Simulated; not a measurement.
# fcc Pd(111) / fcc Pt(111) interface, two mixed layers, 2x2: specific resistance

Wanted: 2AR for the fcc Pd(111) / fcc Pt(111) interface, two mixed layers, 2x2. Experiment: current-perpendicular-to-plane resistances of sputtered multilayers at 4.2 K give 2AR = 0.28 ± 0.06 fΩ m² (J. Bass, CPP magnetoresistance of magnetic multilayers: a critical review, arXiv:1511.07387 (2015), Table 10). Those interfaces are textured, rough and intermixed over some layers.

Calculated with an electronic-structure code; plane-wave DFT, PBE, PAW files; ballistic transport by layer matching (Landauer), zero bias.

**1. Starting point**

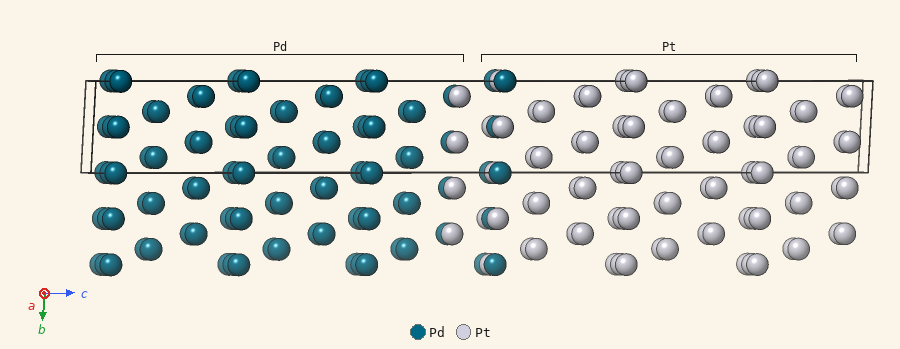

The starting structure, seen from the side, with the c axis across the page (palladium blue, platinum light grey). 1×2×1 cells are drawn. Some periodic images of atoms are drawn too.

The cell holds 72 atoms: 36 Pd and 36 Pt. Cell: a = 5.524 Å, b = 5.524 Å, c = 40.592 Å, α = 90.0°, β = 90.0°, γ = 120.0°. It derives from Pd and Pt. Regions: Pd, 36 atoms (34 Pd and 2 Pt); Pt, 36 atoms (2 Pd and 34 Pt). The structure's axis is c.

**2. Transmission: mixed layers, first draw**

Sputtered interfaces are intermixed. The two layers next to the interface are filled half and half at random in a 2×2 cell. Energies from -0.06 to 0.06 eV in steps of 0.04 eV are too few for the program's thermal sum, so it prints no conductance; for a metal the transmission near the Fermi level serves, at a fraction of the cost.

The input, input.yaml:

```yaml
crystal:
  lattice:
    - [5.5236353319, 0.0, 0.0]
    - [-2.761817666, 4.7836085187, 0.0]
    - [0.0, 0.0, 40.5923077109]
  atoms:
    - { symbol: Pd, position: [0.0, 0.0, 0.0246352094] }
    - { symbol: Pd, position: [0.0, 0.5, 0.0246352094] }
    - { symbol: Pd, position: [0.5, 0.0, 0.0246352094] }
    - { symbol: Pd, position: [0.5, 0.5, 0.0246352094] }
    - { symbol: Pd, position: [0.1666666667, 0.3333333333, 0.0795080502] }
    - { symbol: Pd, position: [0.1666666667, 0.8333333333, 0.0795080502] }
    - { symbol: Pd, position: [0.6666666667, 0.3333333333, 0.0795080502] }
    - { symbol: Pd, position: [0.6666666667, 0.8333333333, 0.0795080502] }
    - { symbol: Pd, position: [0.3333333333, 0.1666666667, 0.134380891] }
    - { symbol: Pd, position: [0.3333333333, 0.6666666667, 0.134380891] }
    - { symbol: Pd, position: [0.8333333333, 0.1666666667, 0.134380891] }
    - { symbol: Pd, position: [0.8333333333, 0.6666666667, 0.134380891] }
    - { symbol: Pd, position: [0.0, 0.0, 0.1892537318] }
    - { symbol: Pd, position: [0.0, 0.5, 0.1892537318] }
    - { symbol: Pd, position: [0.5, 0.0, 0.1892537318] }
    - { symbol: Pd, position: [0.5, 0.5, 0.1892537318] }
    - { symbol: Pd, position: [0.1666666667, 0.3333333333, 0.2441265725] }
    - { symbol: Pd, position: [0.1666666667, 0.8333333333, 0.2441265725] }
    - { symbol: Pd, position: [0.6666666667, 0.3333333333, 0.2441265725] }
    - { symbol: Pd, position: [0.6666666667, 0.8333333333, 0.2441265725] }
    - { symbol: Pd, position: [0.3333333333, 0.1666666667, 0.2989994133] }
    - { symbol: Pd, position: [0.3333333333, 0.6666666667, 0.2989994133] }
    - { symbol: Pd, position: [0.8333333333, 0.1666666667, 0.2989994133] }
    - { symbol: Pd, position: [0.8333333333, 0.6666666667, 0.2989994133] }
    - { symbol: Pd, position: [0.0, 0.0, 0.3538722541] }
    - { symbol: Pd, position: [0.0, 0.5, 0.3538722541] }
    - { symbol: Pd, position: [0.5, 0.0, 0.3538722541] }
    - { symbol: Pd, position: [0.5, 0.5, 0.3538722541] }
    - { symbol: Pd, position: [0.1666666667, 0.3333333333, 0.4087450949] }
    - { symbol: Pd, position: [0.1666666667, 0.8333333333, 0.4087450949] }
    - { symbol: Pd, position: [0.6666666667, 0.3333333333, 0.4087450949] }
    - { symbol: Pd, position: [0.6666666667, 0.8333333333, 0.4087450949] }
    - { symbol: Pd, position: [0.3333333333, 0.1666666667, 0.4636179357] }
    - { symbol: Pd, position: [0.3333333333, 0.6666666667, 0.4636179357] }
    - { symbol: Pt, position: [0.8333333333, 0.1666666667, 0.4636179357] }
    - { symbol: Pt, position: [0.8333333333, 0.6666666667, 0.4636179357] }
    - { symbol: Pd, position: [0.0, 0.0, 0.5191734912] }
    - { symbol: Pt, position: [0.0, 0.5, 0.5191734912] }
    - { symbol: Pt, position: [0.5, 0.0, 0.5191734912] }
    - { symbol: Pd, position: [0.5, 0.5, 0.5191734912] }
    - { symbol: Pt, position: [0.1666666667, 0.3333333333, 0.5754117616] }
    - { symbol: Pt, position: [0.1666666667, 0.8333333333, 0.5754117616] }
    - { symbol: Pt, position: [0.6666666667, 0.3333333333, 0.5754117616] }
    - { symbol: Pt, position: [0.6666666667, 0.8333333333, 0.5754117616] }
    - { symbol: Pt, position: [0.3333333333, 0.1666666667, 0.6316500319] }
    - { symbol: Pt, position: [0.3333333333, 0.6666666667, 0.6316500319] }
    - { symbol: Pt, position: [0.8333333333, 0.1666666667, 0.6316500319] }
    - { symbol: Pt, position: [0.8333333333, 0.6666666667, 0.6316500319] }
    - { symbol: Pt, position: [0.0, 0.0, 0.6878883022] }
    - { symbol: Pt, position: [0.0, 0.5, 0.6878883022] }
    - { symbol: Pt, position: [0.5, 0.0, 0.6878883022] }
    - { symbol: Pt, position: [0.5, 0.5, 0.6878883022] }
    - { symbol: Pt, position: [0.1666666667, 0.3333333333, 0.7441265725] }
    - { symbol: Pt, position: [0.1666666667, 0.8333333333, 0.7441265725] }
    - { symbol: Pt, position: [0.6666666667, 0.3333333333, 0.7441265725] }
    - { symbol: Pt, position: [0.6666666667, 0.8333333333, 0.7441265725] }
    - { symbol: Pt, position: [0.3333333333, 0.1666666667, 0.8003648429] }
    - { symbol: Pt, position: [0.3333333333, 0.6666666667, 0.8003648429] }
    - { symbol: Pt, position: [0.8333333333, 0.1666666667, 0.8003648429] }
    - { symbol: Pt, position: [0.8333333333, 0.6666666667, 0.8003648429] }
    - { symbol: Pt, position: [0.0, 0.0, 0.8566031132] }
    - { symbol: Pt, position: [0.0, 0.5, 0.8566031132] }
    - { symbol: Pt, position: [0.5, 0.0, 0.8566031132] }
    - { symbol: Pt, position: [0.5, 0.5, 0.8566031132] }
    - { symbol: Pt, position: [0.1666666667, 0.3333333333, 0.9128413835] }
    - { symbol: Pt, position: [0.1666666667, 0.8333333333, 0.9128413835] }
    - { symbol: Pt, position: [0.6666666667, 0.3333333333, 0.9128413835] }
    - { symbol: Pt, position: [0.6666666667, 0.8333333333, 0.9128413835] }
    - { symbol: Pt, position: [0.3333333333, 0.1666666667, 0.9690796538] }
    - { symbol: Pt, position: [0.3333333333, 0.6666666667, 0.9690796538] }
    - { symbol: Pt, position: [0.8333333333, 0.1666666667, 0.9690796538] }
    - { symbol: Pt, position: [0.8333333333, 0.6666666667, 0.9690796538] }
kpoints:
  mp_grid: { grid: [5, 5, 1] }
hamiltonian:
  xc: pbe
scf:
  occupations: { method: fermi_dirac, width: 0.1 }
output:
  transmission:
    leads: [[12, 16], [52, 56]]
    kmesh: [16, 16]
    e_range: [-0.06, 0.06]
    de: 0.04
  write_potential: true
  write_density: true
  volumetric_format: npy
  elf: true
```

Started as:

```bash
$ dft run input.yaml --threads 16 --pin off --max-ram 28672MiB --backend cpu --events-out ev --progress --plain --runs-dir out
```

Numbers of over 12 decimals in the logs are rounded to 6 here.

The log of the run:

```text
Engine: dft, aarch64-unknown-linux-gnu
Pseudopotentials: kind: paw
Pseudopotential: Pd, paw, valence charge 18, recommended cutoff 420 eV (normal), Pd.paw
Pseudopotential: Pt, paw, valence charge 18, recommended cutoff 420 eV (normal), Pt.paw
Functional definition: PBE
  parameter kappa = 0.804
  parameter beta = 0.066725
  exchange = pbe_x(kappa = kappa, mu = beta*pi^2/3)
  correlation = pbe_c(beta = beta)
Crystal: 72 atoms, lattice volume = 1072.567 Å³
Basis set: ecut = 420 eV, 20949 PW (Γ)
Bands: 778, of which v1, the nominal top of the filled ones, is band 648 counted from 1 (647 counted from 0)
Symmetry: 1 space group operations
Space group: P1 (ITA 1), of the structure as read, at distance tolerance 1.0e-4 Å
k-points: 13 of 25 (time reversal used)
Non-local potential: Pd, projectors of the file, l = 0: 2, l = 1: 2, l = 2: 2, l = 3: 1
Non-local potential: Pt, projectors of the file, l = 0: 3, l = 1: 2, l = 2: 2, l = 3: 1
PAW form: soft (Blöchl's): semilocal exchange-correlation on the pseudo side does not see the compensation charge
PAW one-centre angular grid: Pd, 590 points (default); XC on 64 Gauss nodes
PAW one-centre angular grid: Pt, 590 points (default); XC on 64 Gauss nodes
Initial density: superposition of atomic densities (neutral atoms: chi_scale 0, normalization atom), corrected by the library's trained network
Initial wavefunctions: pseudopotential atomic-orbital guess
Functional: x = pbe(κ = 0.804, μ = 0.219515), c = pbe(β = 0.066725)
SCF iter   1: F=—  HF=-701852.441607 eV  |F-HF|=—  |Δ(HF+E_count)|=         —  Δρ=4.96e-3  dr2=6.71e0  ethr=1.77e-3  ⟨swp⟩=5.3  Hψ=34899  notcnv=0  defer=855
preconditioner: auto → Kerker (q_TF=auto, 2.816 Å⁻¹)  [metal: Δε(μ)=0.004 eV  Ē_g=8.652 eV  σ=0.100 eV  W_gap=0.01  n_scr=438 (ndim 8)  ℏωp=30.4 eV  f_vac=0.000  D(μ)=126.42/eV (n_scr^D=1720)]
SCF iter   2: F=—  HF=-701852.441841 eV  |F-HF|=—  |Δ(HF+E_count)|=   2.34e-4  Δρ=2.23e-3  dr2=1.61e0  ethr=5.18e-4  ⟨swp⟩=1.0  Hψ=11635  notcnv=0  defer=946
SCF iter   3: F=—  HF=-701852.444677 eV  |F-HF|=—  |Δ(HF+E_count)|=   2.84e-3  Δρ=5.50e-4  dr2=2.40e-1  ethr=1.25e-4  ⟨swp⟩=1.0  Hψ=9063  notcnv=0  defer=946
SCF iter   4: F=—  HF=-701852.443531 eV  |F-HF|=—  |Δ(HF+E_count)|=   1.15e-3  Δρ=2.03e-4  dr2=3.46e-2  ethr=1.85e-5  ⟨swp⟩=1.0  Hψ=9063  notcnv=0  defer=946
SCF iter   5: F=—  HF=-701852.443469 eV  |F-HF|=—  |Δ(HF+E_count)|=   6.19e-5  Δρ=5.74e-5  dr2=1.40e-3  ethr=2.67e-6  ⟨swp⟩=1.0  Hψ=9063  notcnv=0  defer=946
SCF iter   6: F=—  HF=-701852.443440 eV  |F-HF|=—  |Δ(HF+E_count)|=   2.90e-5  Δρ=1.99e-5  dr2=1.89e-4  ethr=1.08e-7  ⟨swp⟩=1.0  Hψ=9063  notcnv=0  defer=946
SCF iter   7: F=—  HF=-701852.443439 eV  |F-HF|=—  |Δ(HF+E_count)|=   1.04e-6  Δρ=6.39e-6  dr2=9.57e-6  ethr=1.46e-8  ⟨swp⟩=1.0  Hψ=9063  notcnv=0  defer=946
SCF iter   8: F=—  HF=-701852.447309 eV  |F-HF|=—  |Δ(HF+E_count)|=   3.87e-3  Δρ=2.83e-6  dr2=1.29e-6  ethr=7.38e-10  ⟨swp⟩=1.0  Hψ=9136  notcnv=0  defer=946
SCF iter   9: F=-701852.447309 eV  HF=-701852.447309 eV  |F-HF|=1.14e-8  |Δ(HF+E_count)|=   1.07e-8  Δρ=5.85e-7  dr2=1.29e-8  ethr=7.72e-12  ⟨swp⟩=6.5  Hψ=32248  notcnv=0
SCF 1 converged in 9 iterations: F = -701852.447309 eV  dr2 = 1.29e-8
  greatest PAW one-centre occupation: 1.000 electrons in one spin orbital (limit 2), on the Pt atom at site 34 (counted from 0), in its partial waves of l = 0
transmission: 548 of 5460 steps passed
transmission: 1100 of 5460 steps passed
[...]
transmission: 5460 of 5460 steps passed
SCF converged after 9 iterations
Free energy (F): -701852.447309 eV
Harris-Foulkes:  -701852.447309 eV  (|F-HF|=1.14e-8)
Internal energy: -701848.364670 eV  (E = F + TS)
E sigma→0 (E₀):  -701850.405990 eV
Entropy (-TS):   -4.082639 eV (-56.703 meV/atom)
Fermi energy:    21.697958 eV
--- Per-component energies (eV) ---
  E_band       = -9458.180869
  E_kinetic    = 41490.932373
  E_local      = -116929.120056  (includes V_loc(G=0)·N_el)
  E_nonlocal   = 15011.550934
  E_hartree    = 45882.573335
  E_xc         = -15518.794676
  E_vxc        = -18551.720185  (∫ρ·V_xc dr)
  E_paw        = -475353.487876  (= ΣΔE_a)
  E_vpaw       = -22244.988433  (= ΣTr[D̂ρ^β])
  E_aug_tail   = 0.015555  (compensation charges beyond the density's cutoff)
  E_ewald      = -196432.034260
  E_smearing   = -4.082639  (= −TS)
  E_closure    = 0.000000  (closes the sum)
  Σ components = -701852.447309   (vs F -701852.447309, Δ=0.00e0)
--- Band table (eV; the first three rows and the last of 13) ---
  k-point 0: bands = [... 644 lower, 21.8590, 21.8869, 21.8916, 21.8956, 21.9036, 21.9064, 21.9209, 21.9365, ... 126 higher]
  k-point 1: bands = [... 644 lower, 21.6545, 21.6601, 21.6826, 21.6844, 21.7153, 21.7752, 21.7819, 21.8121, ... 126 higher]
  k-point 2: bands = [... 644 lower, 21.6624, 21.6975, 21.7063, 21.7171, 21.7230, 21.7267, 21.7360, 21.7461, ... 126 higher]
  k-point 12: bands = [... 644 lower, 21.6418, 21.6488, 21.6695, 21.6741, 21.6891, 21.7229, 21.7272, 21.7410, ... 126 higher]
--- Transmission ---
  basis      : 235 plane waves across, 42 finite elements along
  points     : 130, standing for a mesh of 16 x 16
  energies   : 4 from -0.060000 to 0.060000 eV about the Fermi level, 0.040000 eV apart; the leads are filled to 0.000000 eV, and channels, transmission and decay are at -0.020000 eV
  crystal 0  : Pd4, at the sites [12, 16], period 2.2274 Å, over 17.82 Å; its Hamiltonian steps by up to 1.2 meV
    offset         : up to 0.0000 Å between an atom of the period and one for which it stands
    channels       : 5.675781e0 a spin
    conductance    : none, the energies end too early or step too widely for 300 K: set another output.transmission.e_range or a lower de, or, where they end at an eighth of basis.ecutwfc, a higher one
  crystal 1  : Pt4, at the sites [52, 56], period 2.2828 Å, over 18.26 Å; its Hamiltonian steps by up to 2.9 meV
    offset         : up to 0.0000 Å between an atom of the period and one for which it stands
    channels       : 6.828125e0 a spin
    conductance    : none, the energies end too early or step too widely for 300 K: set another output.transmission.e_range or a lower de, or, where they end at an eighth of basis.ecutwfc, a higher one
  junction   : crystal 0 to crystal 1, 9.49 to 29.76 Å
    transmission   : 4.506309e0 a spin
    conductance    : none, the energies end too early or step too widely for 300 K: set another output.transmission.e_range or a lower de, or, where they end at an eighth of basis.ecutwfc, a higher one
```

Run time: 10 min. Hardware: 16 threads of Arm Neoverse V2, shared host; peak memory 15 GiB.

This step gave:

```yaml
free_energy: -701852.4473 eV
energy_at_zero_smearing: -701850.4060 eV
fermi_energy: 21.70 eV
cell_area: 26.42 Å²
transmission_per_spin_nearest_the_fermi_level: 4.506
open_channels_per_spin_nearest_the_fermi_level: 5.676
open_channels_per_spin_upper_lead: 6.828
step_of_the_lead_s_potential: 1.2 meV
step_of_the_upper_lead_s_potential: 2.9 meV
```

Per spin. Transmission, zone mean against energy, zero at the Fermi level:

```tsv
energy (eV)	transmission, zone mean
-0.0600	5.32
-0.0200	4.51
0.0200	4.01
0.0600	3.62
```

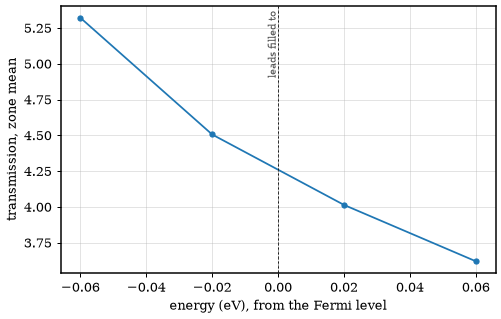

Transmission, zone mean against energy.

Per spin. Table of open channels, zone mean by energy, zero at the Fermi level:

```tsv
energy (eV)	lead	upper lead
-0.0600	6.91	7.29
-0.0200	5.68	6.83
0.0200	4.97	6.28
0.0600	4.5	5.60
```

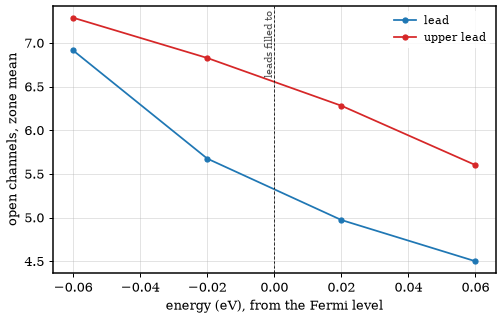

Open channels, zone mean, plotted against energy.

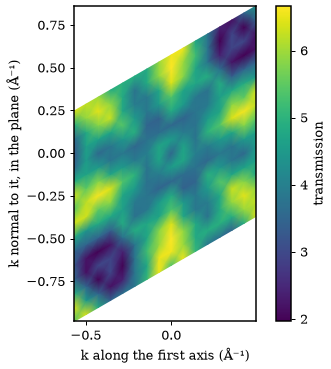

Transmission over k1 and k2. At -0.0200 eV from the Fermi level (the log's summary may quote the solved energy on the other side of it).

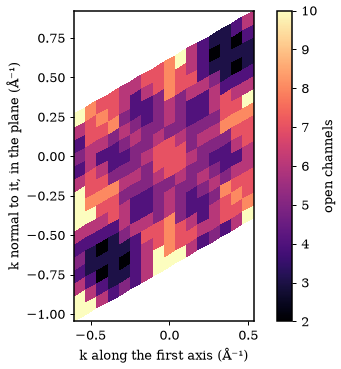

Open channels over k1 and k2. At -0.0200 eV from the Fermi level (the log's summary may quote the solved energy on the other side of it).

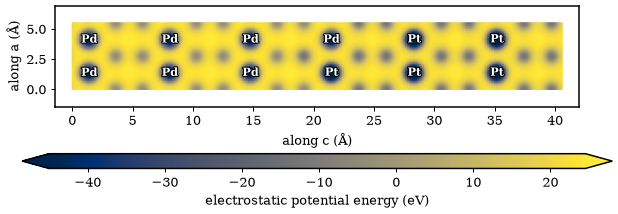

Electrostatic potential energy in the ca plane at fractional y = 0.000, with atoms of Pd and Pt within 0.2 Å of it. With pseudopotentials it is smooth inside the atoms' cores, unlike the true potential. The map starts off the cell's origin, so that atoms lie inside it.

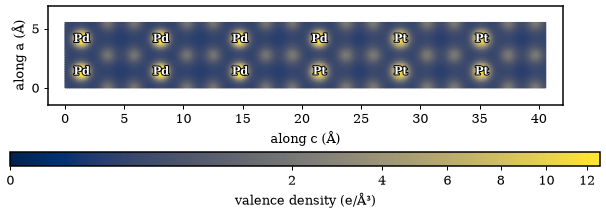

Valence density in the ca plane at fractional y = 0.000, with atoms of Pd and Pt within 0.2 Å of it. It is the smooth field of the valence electrons, not physical close to the nuclei. The map starts off the cell's origin, so that atoms lie inside it. The colour scale is stretched toward low values.

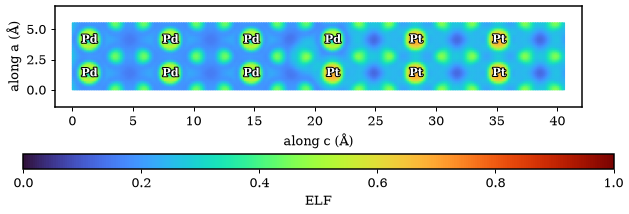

ELF in the ca plane at fractional y = 0.000, with atoms of Pd and Pt within 0.2 Å of it. It is the smooth field of the valence electrons, not physical close to the nuclei. The map starts off the cell's origin, so that atoms lie inside it.

Over the solved energies the transmission per spin lies between 3.62 and 5.32, out of 5.52 channels of the lead on average (up to 6.91).

**3. Resistance: mixed layers, first draw**

This step: plane-wave DFT, PBE, PAW files; ballistic transport by layer matching (Landauer), zero bias; specific resistance of one interface, 1/T less the mean of the leads' 1/N.

This step gave:

```yaml
area_resistance: 0.2097 fΩ m²
t_over_the_leads_mean_channel_count: 0.7267
twice_the_interface_resistance_2ar_or_2ar_star_for_magnets: 0.4193 fΩ m²
```

Twice the interface resistance is 0.419 fΩ m² here, against 0.28 measured.

By hand, with T and the leads' channels N averaged over the energies near the Fermi level: RA = A (h/2e²)(1/T − ½[1/N₁ + 1/N₂]) = 26.42×10⁻²⁰ m² × 12 906 Ω × (1/4.366 − ½[1/5.516 + 1/6.500]) = 0.210 fΩ m².

[end of part 1 of 2]

[Logs are printed without paths, hosts, clocks, repeated set-up lines and the standing remarks that a program may print on its own settings, such as how far it seeks lower states.]

[Hosts, paths, dates, database ids (printed as entryN), source tags and the programs' standing remarks are cut or masked in the printed files.]
